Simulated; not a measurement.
# HfB: biaxial against axial strain

Aim: for HfB, strain the cell in the xy plane and along z independently.

Program: an electronic-structure code. Level of theory: DFT PBE, scalar-relativistic, plane waves, PAW. These are calculated values, not measurements.

## (1) The system as given

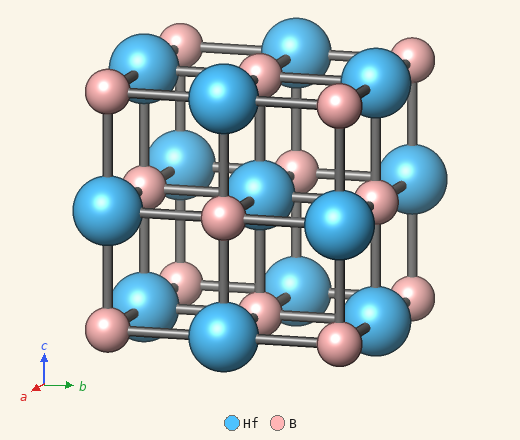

The starting structure, seen slightly off an axis (hafnium blue, boron pink). Atoms on the faces are drawn again on the opposite ones. The cell drawn here is the conventional one.

As a file:

```
CELL_PARAMETERS angstrom
0.00000 2.31000 2.31000
2.31000 0.00000 2.31000
2.31000 2.31000 0.00000
ATOMIC_POSITIONS crystal
Hf 0.50000 0.50000 0.50000
B 0.00000 0.00000 0.00000
```

The cell is taken as given, not relaxed at this level.

## (2) Zero of the scan

input.yaml

```yaml
crystal:
  lattice:
    - [0.0, 2.31, 2.31]
    - [2.31, 0.0, 2.31]
    - [2.31, 2.31, 0.0]
  atoms:
    - { symbol: Hf, position: [0.5, 0.5, 0.5] }
    - { symbol: B, position: [0.0, 0.0, 0.0] }
basis:
  ecutwfc: 420
kpoints:
  mp_grid: { grid: [18, 18, 18] }
hamiltonian:
  xc: pbe
scf:
  occupations: { method: gaussian, width: 0.15 }
output:
  forces: true
  stress: true
  eigenvalues: true
```

Log:

```text
Warning: RAYON_NUM_THREADS=1 ignored (pool sized by the plan → 1); use --threads N
Engine: dft, x86_64-unknown-linux-gnu
Pseudopotentials: kind: paw
Pseudopotential: Hf, paw, valence charge 26, recommended cutoff 420 eV (normal), Hf.paw
Pseudopotential: B, paw, valence charge 3, recommended cutoff 420 eV (normal), B.paw
Functional definition: PBE
  parameter kappa = 0.804
  parameter beta = 0.06672455060314922
  exchange = pbe_x(kappa = kappa, mu = beta*pi^2/3)
  correlation = pbe_c(beta = beta)
Crystal: 2 atoms, lattice volume = 24.653 Å³
Basis set: ecut = 420 eV, 531 PW (Γ), exchange–correlation on 48×48×48 points (8 copies of the dense FFT grid, shifted against one another)
Bands: 19, of which v1, the nominal top of the filled ones, is band 15 counted from 1 (14 counted from 0)
Symmetry: 48 space group operations
Space group: Fm-3m (ITA 225), of the structure as read, at distance tolerance 2.9e-5 Å
k-points: 195 of 5832
Non-local potential: Hf, projectors of the file, l = 0: 3, l = 1: 2, l = 2: 2, l = 3: 3
Non-local potential: B, projectors of the file, l = 0: 2, l = 1: 2, l = 2: 1
PAW form: soft (Blöchl's): semilocal exchange-correlation on the pseudo side does not see the compensation charge
PAW one-centre angular grid: Hf, 590 points (default); XC on 64 Gauss nodes
PAW one-centre angular grid: B, 110 points (default); XC on 64 Gauss nodes
Initial density: superposition of atomic densities (neutral atoms: chi_scale 0, normalization atom), corrected by the library's trained network
Initial wavefunctions: pseudopotential atomic-orbital guess
Functional: x = pbe(κ = 0.804, μ = 0.2195149727645171), c = pbe(β = 0.06672455060314922)
SCF iter   1: F=—  HF=-15877.815717 eV  |F-HF|=—  |Δ(HF+E_count)|=         —  Δρ=2.74e-3  dr2=1.19e-3  ethr=1.77e-3  ⟨swp⟩=4.9  Hψ=15194  notcnv=0
preconditioner: auto → Kerker (q_TF=auto, 2.803 Å⁻¹)  [metal: Δε(μ)=0.047 eV  Ē_g=18.111 eV  σ=0.150 eV  W_gap=0.17  n_scr=14 (ndim 8)  ℏωp=38.9 eV  f_vac=0.000  D(μ)=1.03/eV (n_scr^D=14)]
SCF iter   2: F=—  HF=-15877.815540 eV  |F-HF|=—  |Δ(HF+E_count)|=   1.76e-4  Δρ=1.74e-3  dr2=5.31e-4  ethr=4.10e-6  ⟨swp⟩=2.1  Hψ=6863  notcnv=0
SCF iter   3: F=—  HF=-15877.815583 eV  |F-HF|=—  |Δ(HF+E_count)|=   4.23e-5  Δρ=5.39e-4  dr2=4.85e-5  ethr=1.83e-6  ⟨swp⟩=2.0  Hψ=6208  notcnv=0
SCF iter   4: F=—  HF=-15877.815495 eV  |F-HF|=—  |Δ(HF+E_count)|=   8.74e-5  Δρ=2.20e-4  dr2=7.69e-6  ethr=1.67e-7  ⟨swp⟩=2.3  Hψ=6620  notcnv=0
SCF iter   5: F=—  HF=-15877.815500 eV  |F-HF|=—  |Δ(HF+E_count)|=   4.69e-6  Δρ=5.22e-5  dr2=2.37e-7  ethr=2.65e-8  ⟨swp⟩=2.5  Hψ=6095  notcnv=0
SCF iter   6: F=—  HF=-15877.815499 eV  |F-HF|=—  |Δ(HF+E_count)|=   1.40e-6  Δρ=1.93e-5  dr2=2.55e-8  ethr=3.45e-10  ⟨swp⟩=7.3  Hψ=19874  notcnv=0
SCF iter   7: F=-15877.815498 eV  HF=-15877.815498 eV  |F-HF|=7.24e-10  |Δ(HF+E_count)|=   1.54e-7  Δρ=2.42e-6  dr2=5.06e-10  ethr=8.78e-11  ⟨swp⟩=5.2  Hψ=14071  notcnv=0
SCF 1 converged in 7 iterations: F = -15877.815498 eV  dr2 = 5.06e-10
SCF converged after 7 iterations
Free energy (F): -15877.815498 eV
Harris-Foulkes:  -15877.815498 eV  (|F-HF|=7.24e-10)
Internal energy: -15877.803966 eV  (E = F + TS)
E sigma→0 (E₀):  -15877.809732 eV
Entropy (-TS):   -0.011532 eV (-5.766 meV/atom)
Fermi energy:    19.674807 eV
--- Per-component energies (eV) ---
  E_band       = 120.953813
  E_kinetic    = 478.971866
  E_local      = -5013.032783  (includes V_loc(G=0)·N_el)
  E_nonlocal   = -1229.746870
  E_hartree    = 2389.038305
  E_xc         = -335.093435
  E_vxc        = -308.233164  (∫ρ·V_xc dr)
  E_paw        = -7008.646483  (= ΣΔE_a)
  E_vpaw       = 1414.918775  (= ΣTr[D̂ρ^β])
  E_aug_tail   = -0.000005  (compensation charges beyond the density's cutoff)
  E_ewald      = -5159.294563
  E_smearing   = -0.011532  (= −TS)
  E_closure    = 0.000000  (closes the sum)
  Σ components = -15877.815498   (vs F -15877.815498, Δ=0.00e0)
--- Forces (eV/Å), atoms counted from 1 ---
  atom   1  Hf     0.00000000    -0.00000000     0.00000000
  atom   2  B     -0.00000000     0.00000000     0.00000000
  max |Σ_I F_I| component: 1.36e-28 eV/Å
--- Stress (GPa, compression-positive) ---
       29.803451       0.000000      -0.000000
        0.000000      29.803451      -0.000000
       -0.000000       0.000000      29.803451
  P = ⅓ Tr σ = 29.8035 GPa (298.035 kbar)
--- Band table (eV; the first three rows and the last of 195) ---
  k-point 0: bands = ["-40.2213", "-8.7227", "-8.7227", "-8.7227", "9.7914", "9.7916", "9.7916", "9.7916", "9.8829", "9.8829", "9.8829", "10.0917", "21.8287", "21.8287", "21.8287", "23.6939", "23.6939", "23.6939", "23.8449"]
  k-point 1: bands = ["-40.2199", "-8.7461", "-8.7250", "-8.7250", "9.7897", "9.7928", "9.7935", "9.7935", "9.8810", "9.8810", "9.8830", "10.1828", "21.5035", "21.7887", "21.7887", "22.8649", "22.8649", "23.8749", "24.8922"]
  k-point 2: bands = ["-40.2160", "-8.8130", "-8.7318", "-8.7318", "9.7862", "9.7969", "9.7989", "9.7989", "9.8755", "9.8755", "9.8832", "10.4483", "20.7909", "21.3630", "21.3630", "22.5887", "22.5887", "24.1904", "26.1222"]
  k-point 194: bands = ["-40.1606", "-9.2198", "-9.1499", "-8.9858", "9.8198", "9.8253", "9.8254", "9.8341", "9.8498", "9.8502", "9.8565", "13.9662", "18.3087", "18.3671", "18.4790", "24.6758", "25.6661", "27.5366", "27.6465"]
```

Run time: 3.6 s. Hardware: 1 thread of an x86-64 CPU, shared host; peak memory 0.43 GiB.

Reference values: F = -15877.8155 eV; pressure 29.80 GPa; largest force 0.000 eV/Å; gap on the mesh none (metal).

## (3) Next: biaxial against axial strain

The cell is strained by p along both x and y and by q along z, with fractional coordinates fixed.

## (4) At p = -0.080, q = -0.080

Changes to input.yaml since step 2:

```diff
@@ -2,5 +2,5 @@
   lattice:
-    - [0.0, 2.31, 2.31]
-    - [2.31, 0.0, 2.31]
-    - [2.31, 2.31, 0.0]
+    - [0.0, 2.1252, 2.1252]
+    - [2.1252, 0.0, 2.1252]
+    - [2.1252, 2.1252, 0.0]
   atoms:
```

Log:

```text
Warning: RAYON_NUM_THREADS=1 ignored (pool sized by the plan → 1); use --threads N
Engine: dft, x86_64-unknown-linux-gnu
Pseudopotentials: kind: paw
Pseudopotential: Hf, paw, valence charge 26, recommended cutoff 420 eV (normal), Hf.paw
Pseudopotential: B, paw, valence charge 3, recommended cutoff 420 eV (normal), B.paw
Functional definition: PBE
  parameter kappa = 0.804
  parameter beta = 0.06672455060314922
  exchange = pbe_x(kappa = kappa, mu = beta*pi^2/3)
  correlation = pbe_c(beta = beta)
Crystal: 2 atoms, lattice volume = 19.197 Å³
Basis set: ecut = 420 eV, 339 PW (Γ), exchange–correlation on 48×48×48 points (8 copies of the dense FFT grid, shifted against one another)
Bands: 19, of which v1, the nominal top of the filled ones, is band 15 counted from 1 (14 counted from 0)
Symmetry: 48 space group operations
Space group: Fm-3m (ITA 225), of the structure as read, at distance tolerance 2.7e-5 Å
k-points: 195 of 5832
Non-local potential: Hf, projectors of the file, l = 0: 3, l = 1: 2, l = 2: 2, l = 3: 3
Non-local potential: B, projectors of the file, l = 0: 2, l = 1: 2, l = 2: 1
PAW form: soft (Blöchl's): semilocal exchange-correlation on the pseudo side does not see the compensation charge
PAW one-centre angular grid: Hf, 590 points (default); XC on 64 Gauss nodes
PAW one-centre angular grid: B, 110 points (default); XC on 64 Gauss nodes
Initial density: superposition of atomic densities (neutral atoms: chi_scale 0, normalization atom), corrected by the library's trained network
Initial wavefunctions: pseudopotential atomic-orbital guess
Functional: x = pbe(κ = 0.804, μ = 0.2195149727645171), c = pbe(β = 0.06672455060314922)
SCF iter   1: F=—  HF=-15875.314035 eV  |F-HF|=—  |Δ(HF+E_count)|=         —  Δρ=6.02e-3  dr2=3.17e-3  ethr=1.77e-3  ⟨swp⟩=5.3  Hψ=16758  notcnv=0
preconditioner: auto → none  [metal: Δε(μ)=0.034 eV  Ē_g=18.989 eV  σ=0.150 eV  W_gap=0.13  n_scr=8 (ndim 8)  ℏωp=44.0 eV  f_vac=0.000  D(μ)=0.82/eV (n_scr^D=8)  sad-step TF]
SCF iter   2: F=—  HF=-15875.315957 eV  |F-HF|=—  |Δ(HF+E_count)|=   1.92e-3  Δρ=3.55e-3  dr2=1.11e-3  ethr=1.09e-5  ⟨swp⟩=2.1  Hψ=7142  notcnv=0
SCF iter   3: F=—  HF=-15875.316150 eV  |F-HF|=—  |Δ(HF+E_count)|=   1.93e-4  Δρ=8.99e-4  dr2=1.13e-4  ethr=3.83e-6  ⟨swp⟩=2.0  Hψ=6081  notcnv=0
SCF iter   4: F=—  HF=-15875.316039 eV  |F-HF|=—  |Δ(HF+E_count)|=   1.11e-4  Δρ=2.01e-4  dr2=5.94e-6  ethr=3.88e-7  ⟨swp⟩=2.0  Hψ=6460  notcnv=0
SCF iter   5: F=—  HF=-15875.316046 eV  |F-HF|=—  |Δ(HF+E_count)|=   6.86e-6  Δρ=5.28e-5  dr2=3.13e-7  ethr=2.05e-8  ⟨swp⟩=2.0  Hψ=5944  notcnv=0
SCF iter   6: F=—  HF=-15875.316047 eV  |F-HF|=—  |Δ(HF+E_count)|=   1.15e-6  Δρ=1.24e-5  dr2=2.19e-8  ethr=3.45e-10  ⟨swp⟩=7.4  Hψ=19042  notcnv=0
SCF iter   7: F=-15875.316047 eV  HF=-15875.316047 eV  |F-HF|=1.00e-9  |Δ(HF+E_count)|=   1.25e-8  Δρ=2.19e-6  dr2=6.94e-10  ethr=7.54e-11  ⟨swp⟩=5.3  Hψ=15273  notcnv=0
SCF 1 converged in 7 iterations: F = -15875.316047 eV  dr2 = 6.94e-10
SCF converged after 7 iterations
Free energy (F): -15875.316047 eV
Harris-Foulkes:  -15875.316047 eV  (|F-HF|=1.00e-9)
Internal energy: -15875.306765 eV  (E = F + TS)
E sigma→0 (E₀):  -15875.311406 eV
Entropy (-TS):   -0.009282 eV (-4.641 meV/atom)
Fermi energy:    25.550242 eV
--- Per-component energies (eV) ---
  E_band       = 311.259605
  E_kinetic    = 501.864338
  E_local      = -4323.763018  (includes V_loc(G=0)·N_el)
  E_nonlocal   = -1225.896106
  E_hartree    = 2137.463166
  E_xc         = -342.489929
  E_vxc        = -317.899287  (∫ρ·V_xc dr)
  E_paw        = -7014.556338  (= ΣΔE_a)
  E_vpaw       = 1402.029430  (= ΣTr[D̂ρ^β])
  E_aug_tail   = -0.000005  (compensation charges beyond the density's cutoff)
  E_ewald      = -5607.928873
  E_smearing   = -0.009282  (= −TS)
  E_closure    = -0.000000  (closes the sum)
  Σ components = -15875.316047   (vs F -15875.316047, Δ=0.00e0)
--- Forces (eV/Å), atoms counted from 1 ---
  atom   1  Hf     0.00000000    -0.00000000    -0.00000000
  atom   2  B     -0.00000000     0.00000000    -0.00000000
  max |Σ_I F_I| component: 6.15e-29 eV/Å
--- Stress (GPa, compression-positive) ---
      133.765487       0.000000      -0.000000
        0.000000     133.765487      -0.000000
       -0.000000       0.000000     133.765487
  P = ⅓ Tr σ = 133.7655 GPa (1337.655 kbar)
--- Band table (eV; the first three rows and the last of 195) ---
  k-point 0: bands = ["-33.4193", "-1.7430", "-1.7430", "-1.7430", "15.3085", "16.6147", "16.6147", "16.6147", "16.6515", "16.8366", "16.8366", "16.8366", "27.8125", "27.8125", "27.8125", "30.4481", "30.4481", "30.4481", "30.6146"]
  k-point 1: bands = ["-33.4150", "-1.8006", "-1.7480", "-1.7480", "15.4355", "16.6141", "16.6186", "16.6186", "16.6542", "16.8322", "16.8322", "16.8367", "27.4655", "27.7965", "27.7965", "29.3531", "29.3531", "30.6539", "31.9564"]
  k-point 2: bands = ["-33.4026", "-1.9635", "-1.7623", "-1.7623", "15.8010", "16.6128", "16.6302", "16.6302", "16.6624", "16.8200", "16.8200", "16.8372", "26.6994", "27.3941", "27.3941", "28.8844", "28.8844", "31.0399", "33.5214"]
  k-point 194: bands = ["-33.2260", "-2.8991", "-2.7369", "-2.3503", "16.6814", "16.7007", "16.7104", "16.7127", "16.7538", "16.7562", "16.8004", "19.6055", "24.2484", "24.2684", "24.6523", "31.8000", "33.0124", "35.7046", "36.3785"]
```

Wall time 3.2 s (1 thread of an x86-64 CPU, shared host); peak memory 0.42 GiB.

## (5) p = -0.080, q = 0.000

Changes to input.yaml since step 4:

```diff
@@ -2,4 +2,4 @@
   lattice:
-    - [0.0, 2.1252, 2.1252]
-    - [2.1252, 0.0, 2.1252]
+    - [0.0, 2.1252, 2.31]
+    - [2.1252, 0.0, 2.31]
     - [2.1252, 2.1252, 0.0]
```

Log:

```text
[... 31 lines left out ...]
SCF 1 converged in 6 iterations: F = -15876.237112 eV  dr2 = 5.01e-8
SCF converged after 6 iterations
Free energy (F): -15876.237112 eV
Harris-Foulkes:  -15876.237112 eV  (|F-HF|=5.98e-8)
Internal energy: -15876.227381 eV  (E = F + TS)
E sigma→0 (E₀):  -15876.232246 eV
Entropy (-TS):   -0.009731 eV (-4.866 meV/atom)
Fermi energy:    23.483447 eV
--- Per-component energies (eV) ---
  E_band       = 243.737648
  E_kinetic    = 494.183148
  E_local      = -4566.138051  (includes V_loc(G=0)·N_el)
  E_nonlocal   = -1227.210328
  E_hartree    = 2225.541365
  E_xc         = -340.021760
  E_vxc        = -314.675149  (∫ρ·V_xc dr)
  E_paw        = -7012.499187  (= ΣΔE_a)
  E_vpaw       = 1406.510337  (= ΣTr[D̂ρ^β])
  E_aug_tail   = -0.000003  (compensation charges beyond the density's cutoff)
  E_ewald      = -5450.082564
  E_smearing   = -0.009731  (= −TS)
  E_closure    = -0.000000  (closes the sum)
  Σ components = -15876.237112   (vs F -15876.237112, Δ=0.00e0)
--- Forces (eV/Å), atoms counted from 1 ---
  atom   1  Hf     0.00000000    -0.00000000     0.00000000
  atom   2  B     -0.00000000     0.00000000     0.00000000
  max |Σ_I F_I| component: 4.89e-29 eV/Å
--- Stress (GPa, compression-positive) ---
      114.355277       0.000000       0.000000
        0.000000     114.355277       0.000000
        0.000000       0.000000      49.779207
  P = ⅓ Tr σ = 92.8299 GPa (928.299 kbar)
--- Band table (eV; the first three rows and the last of 480) ---
  k-point 0: bands = ["-35.8102", "-4.2492", "-4.2492", "-4.1880", "13.3962", "14.2099", "14.2107", "14.2107", "14.2367", "14.3706", "14.3869", "14.3869", "24.9019", "26.1383", "26.1383", "27.3056", "27.4639", "28.3601", "28.3601"]
  k-point 1: bands = ["-35.8072", "-4.2871", "-4.2505", "-4.2001", "13.5088", "14.2103", "14.2132", "14.2139", "14.2389", "14.3686", "14.3831", "14.3861", "24.8241", "25.6931", "26.1381", "26.6381", "27.3627", "28.2294", "28.8524"]
  k-point 2: bands = ["-35.7985", "-4.4061", "-4.2542", "-4.2229", "13.8333", "14.2124", "14.2222", "14.2235", "14.2453", "14.3621", "14.3728", "14.3848", "24.4409", "24.7971", "25.7093", "26.4891", "26.8775", "28.6629", "30.0944"]
  k-point 479: bands = ["-35.7016", "-5.3080", "-4.5926", "-4.5926", "14.2654", "14.2654", "14.2957", "14.3209", "14.3209", "14.3247", "14.3369", "16.0473", "21.8398", "22.3892", "27.0746", "27.0746", "30.6410", "32.7186", "32.7186"]
```

It took 6.8 s on 1 thread of an x86-64 CPU, shared host; peak memory 0.51 GiB.

## (6) Point p = -0.080, q = 0.080

Changes to input.yaml since step 5:

```diff
@@ -2,4 +2,4 @@
   lattice:
-    - [0.0, 2.1252, 2.31]
-    - [2.1252, 0.0, 2.31]
+    - [0.0, 2.1252, 2.4948]
+    - [2.1252, 0.0, 2.4948]
     - [2.1252, 2.1252, 0.0]
```

Log:

```text
[... 31 lines left out ...]
SCF 1 converged in 6 iterations: F = -15876.485917 eV  dr2 = 7.42e-8
SCF converged after 6 iterations
Free energy (F): -15876.485917 eV
Harris-Foulkes:  -15876.485917 eV  (|F-HF|=2.99e-8)
Internal energy: -15876.475042 eV  (E = F + TS)
E sigma→0 (E₀):  -15876.480479 eV
Entropy (-TS):   -0.010875 eV (-5.438 meV/atom)
Fermi energy:    21.698703 eV
--- Per-component energies (eV) ---
  E_band       = 184.638846
  E_kinetic    = 489.051674
  E_local      = -4802.522339  (includes V_loc(G=0)·N_el)
  E_nonlocal   = -1227.993546
  E_hartree    = 2314.513080
  E_xc         = -338.241021
  E_vxc        = -312.335945  (∫ρ·V_xc dr)
  E_paw        = -7011.174465  (= ΣΔE_a)
  E_vpaw       = 1409.414707  (= ΣTr[D̂ρ^β])
  E_aug_tail   = -0.000004  (compensation charges beyond the density's cutoff)
  E_ewald      = -5300.108420
  E_smearing   = -0.010875  (= −TS)
  E_closure    = -0.000000  (closes the sum)
  Σ components = -15876.485917   (vs F -15876.485917, Δ=0.00e0)
--- Forces (eV/Å), atoms counted from 1 ---
  atom   1  Hf     0.00000000     0.00000000     0.00000000
  atom   2  B     -0.00000000     0.00000000    -0.00000000
  max |Σ_I F_I| component: 4.89e-29 eV/Å
--- Stress (GPa, compression-positive) ---
       99.655870       0.000000       0.000000
        0.000000      99.655870      -0.000000
        0.000000       0.000000       3.120906
  P = ⅓ Tr σ = 67.4775 GPa (674.775 kbar)
--- Band table (eV; the first three rows and the last of 480) ---
  k-point 0: bands = ["-37.9187", "-6.4205", "-6.3968", "-6.3968", "11.8029", "12.0842", "12.1017", "12.1017", "12.1183", "12.2177", "12.2389", "12.2389", "22.4896", "24.2585", "24.7011", "24.7011", "25.1187", "26.4738", "26.4738"]
  k-point 1: bands = ["-37.9164", "-6.4392", "-6.4191", "-6.3959", "11.9033", "12.0867", "12.1036", "12.1045", "12.1200", "12.2164", "12.2359", "12.2384", "22.4502", "23.6354", "24.4359", "24.7035", "25.5566", "25.9552", "26.6121"]
  k-point 2: bands = ["-37.9099", "-6.5365", "-6.4384", "-6.3935", "12.0776", "12.0982", "12.1126", "12.1251", "12.2024", "12.2124", "12.2376", "12.2486", "22.2542", "22.6610", "24.1352", "24.4078", "25.1847", "26.6742", "27.2740"]
  k-point 479: bands = ["-37.8590", "-7.2068", "-6.5934", "-6.5934", "12.1386", "12.1386", "12.1697", "12.1742", "12.1839", "12.1842", "12.1842", "14.2649", "19.7767", "20.3140", "25.3537", "25.3537", "28.3463", "30.0165", "30.0165"]
```

Run time: 7.8 s. Hardware: 1 thread of an x86-64 CPU, shared host; peak memory 0.52 GiB.

## (7) Point p = 0.000, q = -0.080

Changes to input.yaml since step 6:

```diff
@@ -2,5 +2,5 @@
   lattice:
-    - [0.0, 2.1252, 2.4948]
-    - [2.1252, 0.0, 2.4948]
-    - [2.1252, 2.1252, 0.0]
+    - [0.0, 2.31, 2.1252]
+    - [2.31, 0.0, 2.1252]
+    - [2.31, 2.31, 0.0]
   atoms:
```

Log:

```text
[... 31 lines left out ...]
SCF 1 converged in 6 iterations: F = -15877.079982 eV  dr2 = 5.09e-8
SCF converged after 6 iterations
Free energy (F): -15877.079982 eV
Harris-Foulkes:  -15877.079982 eV  (|F-HF|=1.28e-8)
Internal energy: -15877.069339 eV  (E = F + TS)
E sigma→0 (E₀):  -15877.074660 eV
Entropy (-TS):   -0.010643 eV (-5.321 meV/atom)
Fermi energy:    21.530198 eV
--- Per-component energies (eV) ---
  E_band       = 180.381086
  E_kinetic    = 486.525079
  E_local      = -4794.713512  (includes V_loc(G=0)·N_el)
  E_nonlocal   = -1228.491479
  E_hartree    = 2308.825262
  E_xc         = -337.550833
  E_vxc        = -311.447247  (∫ρ·V_xc dr)
  E_paw        = -7010.518017  (= ΣΔE_a)
  E_vpaw       = 1410.858121  (= ΣTr[D̂ρ^β])
  E_aug_tail   = -0.000004  (compensation charges beyond the density's cutoff)
  E_ewald      = -5301.145835
  E_smearing   = -0.010643  (= −TS)
  E_closure    = 0.000000  (closes the sum)
  Σ components = -15877.079982   (vs F -15877.079982, Δ=0.00e0)
--- Forces (eV/Å), atoms counted from 1 ---
  atom   1  Hf     0.00000000     0.00000000    -0.00000000
  atom   2  B     -0.00000000     0.00000000    -0.00000000
  max |Σ_I F_I| component: 1.00e-28 eV/Å
--- Stress (GPa, compression-positive) ---
       40.274268       0.000000       0.000000
        0.000000      40.274268       0.000000
        0.000000       0.000000      94.014869
  P = ⅓ Tr σ = 58.1878 GPa (581.878 kbar)
--- Band table (eV; the first three rows and the last of 480) ---
  k-point 0: bands = ["-38.0752", "-6.6306", "-6.5130", "-6.5130", "11.6626", "11.9370", "11.9386", "11.9386", "11.9524", "12.0615", "12.0615", "12.0764", "23.3673", "23.3673", "24.4645", "25.3611", "25.5209", "25.5209", "26.2001"]
  k-point 1: bands = ["-38.0732", "-6.6460", "-6.5307", "-6.5180", "11.7605", "11.9393", "11.9410", "11.9411", "11.9541", "12.0594", "12.0606", "12.0746", "23.1625", "23.2951", "24.2316", "24.5755", "25.0734", "26.0794", "26.5809"]
  k-point 2: bands = ["-38.0673", "-6.7102", "-6.5609", "-6.5323", "11.9200", "11.9477", "11.9481", "11.9591", "12.0471", "12.0564", "12.0711", "12.0795", "22.5379", "22.8269", "23.5979", "24.3750", "24.8146", "26.3940", "27.8488"]
  k-point 479: bands = ["-37.9688", "-7.5158", "-6.9469", "-6.9469", "11.9792", "11.9818", "11.9818", "12.0002", "12.0375", "12.0375", "12.0465", "14.5569", "19.9949", "21.7515", "23.7589", "23.7589", "28.3647", "29.9123", "29.9123"]
```

It took 6.6 s on 1 thread of an x86-64 CPU, shared host; peak memory 0.52 GiB.

[end of part 1 of 2]
